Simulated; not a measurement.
# GaP (F-43m): from the cell to its phonons, part 2 of 3

Wanted: phonon frequencies of GaP (F-43m) and what follows from them.

DFT LDA, scalar-relativistic, plane waves, PAW; PAW set soft_1.

So far, gap on the k-mesh (eV): step 2 (bringing the structure to rest) 1.43. The relaxed cell has a = 5.391 Å (conventional setting).

## Step 5: Tight relaxation, k-mesh 12×12×12

The k mesh is raised to 12×12×12 since a zone-centre run on the first mesh warned that it was too coarse for the force constants, and the cell is relaxed again on it.

input.yaml

```yaml
crystal:
  lattice:
    - [0.0, 2.6957056715, 2.6957056715]
    - [2.6957056715, 0.0, 2.6957056715]
    - [2.6957056715, 2.6957056715, 0.0]
  atoms:
    - { symbol: Ga, position: [0.0, 0.0, 0.0] }
    - { symbol: P, position: [0.25, 0.25, 0.25] }
kpoints:
  mp_grid: { grid: [12, 12, 12] }
hamiltonian:
  xc: lda
  pseudopotentials: { kind: paw, paw: { folder: soft_1 }, xc_functional: pbe }
scf:
  occupations: { method: fixed }
output:
  forces: true
  stress: true
  eigenvalues: true
relax:
  adjacent_minimum: "off"
  f_tol: 0.001
  max_steps: 60
  cell: { stress_tol: 0.01 }
```

The run is started by

```sh
dft run input.yaml --threads 4 --pin off --max-ram 10240MiB --backend cpu --events-out ev --progress --plain --runs-dir out
```

Numbers of over 12 decimals in the logs are rounded to 6 here.

The log of the run:

```text
[...]
Crystal: 2 atoms, lattice volume = 39.178 Å³
Basis set: ecut = 420 eV, 749 PW (Γ)
Bands: 13, of which v1, the nominal top of the filled ones, is band 9 counted from 1 (8 counted from 0)
Symmetry: 24 space group operations
[...]
k-points: 72 of 1728 (time reversal used)
[...]
k-point 71: bands = [... 5 lower, -2.2624, 0.4614, 3.4679, 3.6110, 11.8446, 12.1506, 13.2433, 13.3031]
--- Relaxed structure (1 steps of the walk, 1 accepted, 1 SCFs on fresh bases) ---
[...]
cell:  # Å, volume = 39.1785 Å³
    - [0.0, 2.6957056715, 2.6957056715]
    - [2.6957056715, 0.0, 2.6957056715]
    - [2.6957056715, 2.6957056715, 0.0]
  atoms:
    - { symbol: Ga, position: [0.0, 0.0, 0.0] }
    - { symbol: P, position: [0.25, 0.25, 0.25] }
[key lines of the parts left out:]
SCF converged after 6 iterations
Free energy (F): -4433.772763 eV
Fermi energy:    7.244813 eV
P = ⅓ Tr σ = 0.0023 GPa (0.023 kbar)
```

Wall time 2.9 s (4 threads of Arm Neoverse V1, shared host); peak memory 0.35 GiB.

Little changed from the start: no atom moved by 0.005 Å and no cell edge by 0.1 %.

Numbers from this step:

```
pressure           : 0.002339 GPa
gap on the k-mesh  : 1.387 eV
direct gap on mesh : 1.881 eV
```

The forces vanish by symmetry and the pressure is 0.002 GPa, within the tolerances set. The cell now holds 19.59 Å³/atom.

## Step 6: Modes at Γ

The zone centre comes first: it holds the modes that light can see, as far as symmetry allows. The response to a homogeneous field gives the Born charges and the dielectric tensor, and its change with displacement the Raman tensors.

input.yaml: that of step 5 with these lines changed.

```diff
@@ -16,9 +16,7 @@
 output:
-  forces: true
-  stress: true
   eigenvalues: true
-relax:
-  adjacent_minimum: "off"
-  f_tol: 0.001
-  max_steps: 60
-  cell: { stress_tol: 0.01 }
+phonons:
+  method: dfpt
+  dielectric: true
+  rigid_motions: translations
+  raman: true
```

The log of the run:

```text
[...]
Crystal: 2 atoms, lattice volume = 39.178 Å³
Basis set: ecut = 420 eV, 749 PW (Γ), exchange–correlation on 54×54×54 points (8 copies of the dense FFT grid, shifted against one another)
Bands: 13, of which v1, the nominal top of the filled ones, is band 9 counted from 1 (8 counted from 0)
Symmetry: 24 space group operations
k-points: 280 of 1728 (irreducible under 4 space group operations, time reversal used)
[...]
SCF iter   1: F=—  HF=-4433.967793 eV  |F-HF|=—  |Δ(HF+E_count)|=         —  Δρ=4.49e-2  dr2=6.64e-1  ethr=3.10e-3  ⟨swp⟩=5.0  Hψ=19672  notcnv=0  defer=522
[...]
SCF iter   8: F=-4433.772763 eV  HF=-4433.772763 eV  |F-HF|=1.27e-11  |Δ(HF+E_count)|=  5.19e-10  Δρ=2.41e-7  dr2=9.76e-12  ethr=1.00e-12  ⟨swp⟩=9.2  Hψ=30385  notcnv=0
SCF 1 converged in 8 iterations: F = -4433.772763 eV  dr2 = 9.76e-12
[...]
NSCF: frozen V_eff on 1 k-points
[...]
Bands: 10, of which v1, the nominal top of the filled ones, is band 9 counted from 1 (8 counted from 0)
k-points: 182
[...]
Eigensolver: Dense (182 Hₖ)
SCF iter   1: F=—  HF=-4433.772178 eV  |F-HF|=—  |Δ(HF+E_count)|=         —  Δρ=1.30e-4  dr2=2.47e-6  ethr=1.00e-1
[...]
SCF iter   6: F=-4433.772177 eV  HF=-4433.772177 eV  |F-HF|=1.82e-12  |Δ(HF+E_count)|=  7.28e-12  Δρ=1.20e-7  dr2=2.10e-12  ethr=1.00e-12
SCF 1 converged in 6 iterations: F = -4433.772177 eV  dr2 = 2.10e-12
[...]
SCF converged after 8 iterations
Free energy (F): -4433.772763 eV
[...]
Internal energy: -4433.772763 eV  (E = F + TS)
E sigma→0 (E₀):  -4433.772763 eV
Fermi energy:    7.244812 eV
[...]
--- Band table (eV; the first three rows and the last of 280) ---
  k-point 0: bands = [... 5 lower, -5.5231, 7.2448, 7.2448, 7.2448, 9.1254, 11.0239, 11.0239, 11.0239]
  k-point 1: bands = [... 5 lower, -5.4285, 6.3154, 7.1261, 7.1261, 9.6037, 11.2029, 11.2029, 11.2439]
  k-point 2: bands = [... 5 lower, -5.1513, 4.7783, 6.8485, 6.8485, 9.6353, 11.5983, 11.5983, 12.2492]
  k-point 279: bands = [... 5 lower, -2.2624, 0.4614, 3.4679, 3.6110, 11.8446, 12.1506, 13.2433, 13.3031]
[...]
ASR residual: 9.289e-5 → 0.000e0 eV/Å²; symmetrization residual: 1.329e-6 eV/Å²
  ASR residual per site (eV/Å²): 7.76e-5 9.29e-5
  Γ frequencies (cm⁻¹): 0.00 0.00 0.00 364.97 364.97 364.97
  ε∞ (high-frequency dielectric tensor):
       10.636017    -0.000000     0.000000
       -0.000000    10.636017     0.000000
        0.000000     0.000000    10.636017
  ε⁰ (static dielectric tensor: ions relaxed, cell fixed):
       12.477588    -0.000000     0.000000
       -0.000000    12.477588     0.000000
        0.000000     0.000000    12.477588
  ε⁰ − ε∞ (ionic part):
        1.841570     0.000000    -0.000000
        0.000000     1.841570     0.000000
       -0.000000     0.000000     1.841570
[...]
Born effective charges Z* (e; rows j = field, columns β = displacement):
    site 0:
         2.04666    0.00000   -0.00000
         0.00000    2.04666    0.00000
        -0.00000    0.00000    2.04666
    site 1:
        -2.04666   -0.00000    0.00000
        -0.00000   -2.04666   -0.00000
         0.00000   -0.00000   -2.04666
  Z* charge neutrality: 1.127e-4 e pre-enforcement
[...]
optical modes at Γ without the LO–TO term, one row a degenerate level:
      ω (cm⁻¹)  modes    IR ((D/Å)²/amu)  static Raman (Å⁴/amu)  depolarisation
        364.97      3            13.5183               258.0117           0.750
  optical modes at Γ + LO–TO along q̂ = [1.0000, 0.0000, 0.0000]:
      ω (cm⁻¹)  modes    IR ((D/Å)²/amu)  static Raman (Å⁴/amu)  depolarisation
        364.97      2             9.0122               172.0078           0.750
        395.31      1             4.5061               220.4693           0.750
  optical modes at Γ + LO–TO along q̂ = [0.0000, 1.0000, 0.0000]:
      ω (cm⁻¹)  modes    IR ((D/Å)²/amu)  static Raman (Å⁴/amu)  depolarisation
        364.97      2             9.0122               172.0078           0.750
        395.31      1             4.5061               220.4693           0.750
  optical modes at Γ + LO–TO along q̂ = [0.0000, 0.0000, 1.0000]:
      ω (cm⁻¹)  modes    IR ((D/Å)²/amu)  static Raman (Å⁴/amu)  depolarisation
        364.97      2             9.0122               172.0078           0.750
        395.31      1             4.5061               220.4693           0.750
```

Elapsed: 1.9 min, on 4 threads; peak memory 1.2 GiB; 7.3 min of CPU time.

Numbers from this step:

```yaml
sum_rule_residual_before_enforcement: 9.29e-5 eV/Å²
miss_of_the_charge_sum_rule: 1.13e-4 e
estimated_error_of_the_dielectric_tensor: 0.03029
estimated_error_of_the_born_charges: 0.01351 e
highest_optical_mode_at_the_zone_centre_no_lo_to_term: 365.0 cm⁻¹
lowest_optical_zone_centre_mode: 365.0 cm⁻¹
top_of_the_zone_centre_spectrum_with_the_field: 395.3 cm⁻¹
```

Without the LO-TO term. Patterns of degenerate modes are one choice out of their space. Modes at Γ, with each element's share of the kinetic energy:

```tsv
mode	frequency (cm⁻¹)	symmetry	Ga %	P %
1	0.0	acoustic	69	31
2	0.0	acoustic	69	31
3	0.0	acoustic	69	31
4	365.0	T2	31	69
5	365.0	T2	31	69
6	365.0	T2	31	69
```

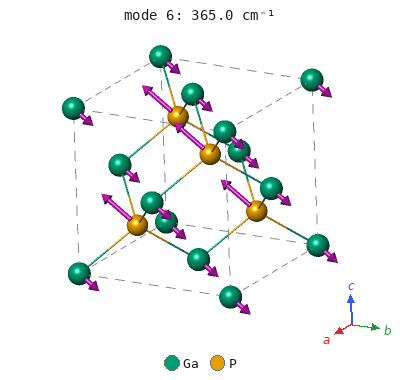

Displacement patterns of mode 6 at Γ; arrows are exaggerated. Bonds to atoms that aren't drawn are left out. Some periodic images of atoms are drawn too.

Optical modes at the zone centre, without and with the macroscopic field of the longitudinal modes; each column is sorted by frequency, so a row need not hold one and the same mode. Modes with and without the field, by row:

```tsv
rank among optical modes	no field (cm⁻¹)	q along (1, 0, 0) (cm⁻¹)
1	365	365
2	365	365
3	365	395.3
```

Born charge (rows field, columns displacement) (e), principal values of the symmetric part by kind of site:

```tsv
atom	atoms with these values	low	middle	high	mean
Ga1	1	2.05	2.05	2.05	2.05
P2	1	-2.05	-2.05	-2.05	-2.05
```

In full for Ga1:

```
2.05 0.00 0.00
0.00 2.05 0.00
0.00 0.00 2.05
```

High-frequency dielectric tensor:

```
10.64  0.00  0.00
 0.00 10.64  0.00
 0.00  0.00 10.64
```

Static dielectric tensor (ions relaxed, fixed cell):

```
12.48  0.00  0.00
 0.00 12.48  0.00
 0.00  0.00 12.48
```

Transverse modes. Infrared lines, with heights relative to the strongest:

```tsv
position (cm⁻¹)	label	relative intensity
365	T2	100
```

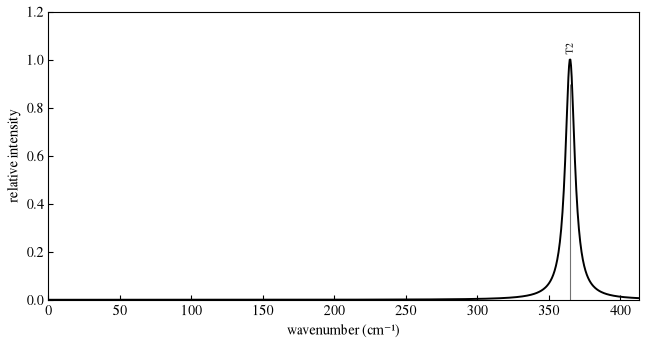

The infrared spectrum, broadened with Lorentzians of width 8 cm⁻¹; bars mark the lines.

Activity x (w_L - w)^4 (n + 1)/w, 532 nm, 300 K; the tensors are static ones, while 532 nm light lies above the computed direct gap, where resonance would change the heights; modes without the macroscopic field alone. Lines of the Raman spectrum (strongest = 100):

```tsv
position (cm⁻¹)	label	relative intensity
365	T2	100
```

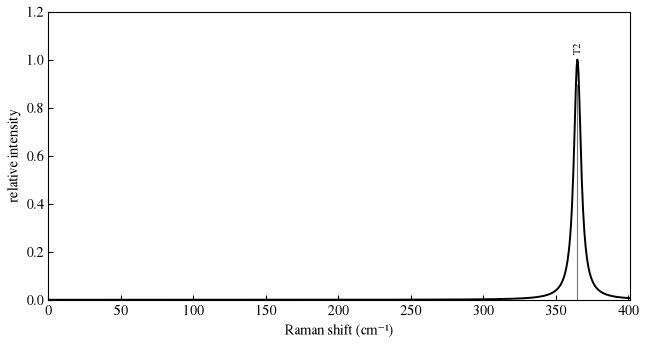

The Raman spectrum, broadened with Lorentzians of width 6 cm⁻¹; bars mark the lines.

Static second-order susceptibility (pm/V), twice the coefficient d of second-harmonic generation. Second order susceptibility, by row:

```tsv
field along	xx	yy	zz	yz	xz	xy
x	0	0	0	101.7	0	0
y	0	0	0	0	101.7	0
z	0	0	0	0	0	101.7
```

Before it was imposed, the acoustic sum rule was missed by 9.3e-5 eV/Å² and the charge sum rule by 1.1e-4 e. Small misses are needed for a sound result but don't prove that mesh and cutoff are converged. Against the first mesh the highest mode moved by -0.1 cm⁻¹. The lowest optical mode is real, 365 cm⁻¹.

The log warns of the k mesh: “the force constants stand on the 12×12×12 k-mesh, whose period is 13.02 times the interband length at k = (0.0000, 0.0000, 0.0000), direct gap 1.881 eV, under 14: take them and everything formed from them as unconverged”.

## Step 7: Response at finite wavevector

Stability and thermal properties need the whole zone. Linear response on a 4×4×4 q mesh gives force constants as far as a supercell of that size would, and the tensors from the zone-centre run are typed in so that the long-range dipole term is interpolated apart.

input.yaml, the sections that differ from step 6:

```yaml
phonons:
  method: dfpt
  qmesh: [4, 4, 4]
  temperatures: { t_max: 1000, t_step: 50 }
  qpath:
    path:
      - [[0.0, 0.0, 0.0], [-0.5, -0.5, 0.0], [-0.375, -0.375, 0.25]]
      - [[-0.375, 0.0, 0.375], [0.0, 0.0, 0.0], [0.0, 0.0, 0.5], [-0.5, -0.25, 0.25], [-0.5, -0.5, 0.0]]
    npoints: 10
  non_analytic_term:
    high_frequency_dielectric_tensor: [[10.636, 0.0, 0.0], [0.0, 10.636, 0.0], [0.0, 0.0, 10.636]]
    born_effective_charges:
      - { species: Ga, tensor: [[2.0467, 0.0, 0.0], [0.0, 2.0467, 0.0], [0.0, 0.0, 2.0467]] }
      - { species: P, tensor: [[-2.0467, 0.0, 0.0], [0.0, -2.0467, 0.0], [0.0, 0.0, -2.0467]] }
    source: "zone-centre run at this cell"
# crystal, kpoints, hamiltonian, scf, output: as in step 6
```

The log of the run:

```text
Warning: phonons: the dynamical matrix that this run interpolates holds no multipole term above the dipole-dipole one, and a site of this crystal is no centre of inversion, so its interpolated transverse optical and acoustic branches and sound speeds can stay off near Gamma, and the density of states and the thermodynamics with them. What a run solves at a wave vector of phonons.qpoints, Gamma apart, where the deck admits one, is free of this, and under fd what a larger phonons.supercell samples
[...]
Crystal: 2 atoms, lattice volume = 39.178 Å³
Basis set: ecut = 420 eV, 749 PW (Γ), exchange–correlation on 54×54×54 points (8 copies of the dense FFT grid, shifted against one another)
Bands: 13, of which v1, the nominal top of the filled ones, is band 9 counted from 1 (8 counted from 0)
Symmetry: 24 space group operations
k-points: 72 of 1728 (time reversal used)
[...]
SCF iter   1: F=—  HF=-4433.967797 eV  |F-HF|=—  |Δ(HF+E_count)|=         —  Δρ=4.49e-2  dr2=6.64e-1  ethr=3.10e-3  ⟨swp⟩=5.0  Hψ=5067  notcnv=0  defer=129
[...]
SCF iter   9: F=-4433.772763 eV  HF=-4433.772763 eV  |F-HF|=0.00e0  |Δ(HF+E_count)|=  4.55e-12  Δρ=1.92e-8  dr2=7.63e-14  ethr=1.00e-12  ⟨swp⟩=5.8  Hψ=3897  notcnv=0
SCF 1 converged in 9 iterations: F = -4433.772763 eV  dr2 = 7.63e-14
[...]
DFPT response loops at q = (0, 0, 0) (fractional): preconditioner auto → none (the input reference at scf.mixing.eps_inf says where Resta's filter doesn't serve); β = 0.50; Broyden in place of MSR1
[...]
SCF converged after 9 iterations
Free energy (F): -4433.772763 eV
[...]
Internal energy: -4433.772763 eV  (E = F + TS)
E sigma→0 (E₀):  -4433.772763 eV
Fermi energy:    7.244813 eV
[...]
--- Band table (eV; the first three rows and the last of 72) ---
  k-point 0: bands = [... 5 lower, -5.5231, 7.2448, 7.2448, 7.2448, 9.1254, 11.0239, 11.0239, 11.0239]
  k-point 1: bands = [... 5 lower, -5.4285, 6.3154, 7.1261, 7.1261, 9.6037, 11.2029, 11.2029, 11.2439]
  k-point 2: bands = [... 5 lower, -5.1513, 4.7783, 6.8485, 6.8485, 9.6353, 11.5983, 11.5983, 12.2492]
  k-point 71: bands = [... 5 lower, -2.2624, 0.4614, 3.4679, 3.6110, 11.8446, 12.1506, 13.2433, 13.3031]
--- Phonons (Γ-DFPT): 2 representative perturbations + reference (Σ response iterations 6) ---
  ASR residual: 2.258e-5 → 0.000e0 eV/Å²; symmetrization residual: 1.283e-6 eV/Å²
  ASR residual per site (eV/Å²): 2.26e-5 6.98e-6
  Γ frequencies (cm⁻¹): 0.00 0.00 0.00 364.97 364.97 364.97
--- Phonons (arbitrary-q DFPT): 8 irreducible q on the 4×4×4 mesh ---
  q = [0.0000, 0.0000, 0.0000] (star 1, of the zone-centre solve; hermiticity 2.44e-7, symmetrization 1.50e-12): -0.00 0.00 0.00 364.97 364.97 364.97
  q = [0.0000, 0.0000, 0.2500] (star 8, 2 solved perturbations on 936 of 1728 k-point pairs; hermiticity 9.54e-8, symmetrization 1.70e-12): 66.42 66.42 161.42 362.60 362.60 385.25
[...]
q = [0.0000, 0.2500, 0.2500] (star 6, 4 solved perturbations in 1608 linear systems a pass and spin channel, the states on 510 of 1728 k-point pairs; hermiticity 3.70e-7, symmetrization 2.91e-13): 89.03 89.03 166.54 360.63 360.63 387.00
[...]
sum rule: each row above includes the acoustic sum rule's correction from the zone centre's row sums; it moved no ω² by more than (0.30 cm⁻¹)²
  mesh force constants: q→R imaginary residual 1.82e-18; ASR residual 2.258e-5 → 0.000e0 eV/Å²; symmetrization residual 5.329e-15 eV/Å²
  interpolated dispersion: 63 rows × 6 modes
  density of states and harmonic sums: on the 20×20×20 q-mesh, interpolated from the force constants of a 4×4×4 supercell (with the dipole–dipole term of supplied tensors)
  largest difference from the sums on the solved wave vectors: F 9.88e-3 eV, S 1.39e-5 and C_V 4.00e-6 eV/K
  zero-point energy: 0.093267 eV/cell   skipped modes (ω ≤ 0): 3   left out of the sums: 6.25e-5 of the cell's modes: C_V's classical limit lies that fraction below 3 k_B per atom; for a crystal, a wire or a layer, F and S can be off by more, and a phonons.interpolated_qmesh denser along its periods is the remedy for the sampling
```

Elapsed: 3.1 min, on 4 threads; peak memory 2.1 GiB; 12 min of CPU time.

This step gave:

* sum-rule residual before enforcement: 2.26e-5 eV/Å²
* lowest frequency on the path: 0 cm⁻¹
* highest frequency on the path or at a solved wavevector: 395.9 cm⁻¹
* mean frequency: 250.8 cm⁻¹
* Debye temperature (second moment): 518 K
* logarithmic mean frequency: 214.5 cm⁻¹
* lowest mode on the q mesh (acoustic modes at Γ apart): 66.42 cm⁻¹
* zero-point energy per atom: 46.63 meV
* heat capacity at 300 K: 21.69 J/(mol atoms K)
* vibrational entropy at 300 K: 25.97 J/(mol atoms K)
* edges of the widest gap between branches, on path and mesh: 251.1, 328.6 cm⁻¹

Frequencies (cm⁻¹) solved at each irreducible wavevector; negative means imaginary. Frequencies by wavevector, by row:

```tsv
q in reciprocal lattice units	star	mode 1	mode 2	mode 3	mode 4	mode 5	mode 6
0 0 0	1	0	0	0	365	365	365
0 0 0.25	8	66.4	66.4	161.4	362.6	362.6	385.2
0 0 -0.5	4	79.1	79.1	233	363.1	363.1	370.7
0 0.25 0.25	6	89	89	166.5	360.6	360.6	387
0 0.25 -0.5	24	98.5	130.4	213.3	344.9	360.9	388.8
0 0.25 -0.25	12	94.1	130	192.6	346.2	359.2	391.9
0 -0.5 -0.5	3	101.5	101.5	251.1	362.5	362.5	367.1
0.25 -0.5 -0.25	6	123.3	142.5	216.4	328.6	364.5	393.4
```

Interpolated from a 4×4×4 q mesh, with the LO-TO term (at Γ the limit along the path; where Γ stands inside the path, tables give the limit on arrival). The phonon branches at the labelled points (cm⁻¹):

```tsv
point	branch 1	branch 2	branch 3	branch 4	branch 5	branch 6
Γ	0	0	0	365	365	395
X	102	102	251	362	362	367
U	106	133	227	336	360	393
jump to K	106	133	227	336	360	393
Γ	0	0	0	365	365	395
L	79	79	233	363	363	371
W	123	142	216	329	364	393
X	102	102	251	362	362	367
```

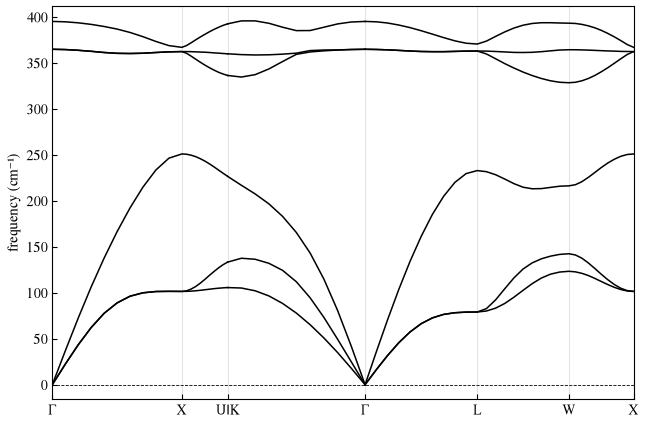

Phonon branches along the path.

The phonon density of states has structure finer than the step of the table below, so its rows give means over 20 cm⁻¹, whole bins alone (the curve runs from 2.5 to 398 cm⁻¹). Peaks (cm⁻¹: height): 102.5: 0.0489, 212.5: 0.0333, 362.5: 0.226, 387.5: 0.0689.

Tetrahedra on a 20×20×20 mesh, mean over bins of 5 cm-1. Interpolated from a 4×4×4 q mesh. Table of phonon density of states by wavenumber; means over each step:

```tsv
wavenumber (cm⁻¹)	phonon density of states (1/cm⁻¹/cell)
20	3.4e-4
40	0.00158
60	0.00470
80	0.0184
100	0.0375
120	0.0284
140	0.0133
160	0.00300
180	0.00535
200	0.0129
220	0.0208
240	0.00359
260	9.2e-5
280	0
300	0
320	0.00115
340	0.0245
360	0.0745
380	0.0330
```

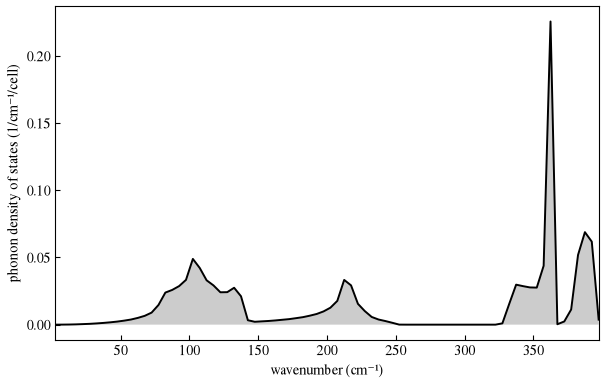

Phonon density of states, plotted against wavenumber.

(Part 2 of 3 ends here.)

[Logs are printed without paths, hosts, clocks, repeated set-up lines and the standing remarks that a program may print on its own settings, such as how far it seeks lower states.]

[Hosts, paths, dates, database ids (printed as entryN), source tags and the programs' standing remarks are cut or masked in the printed files.]
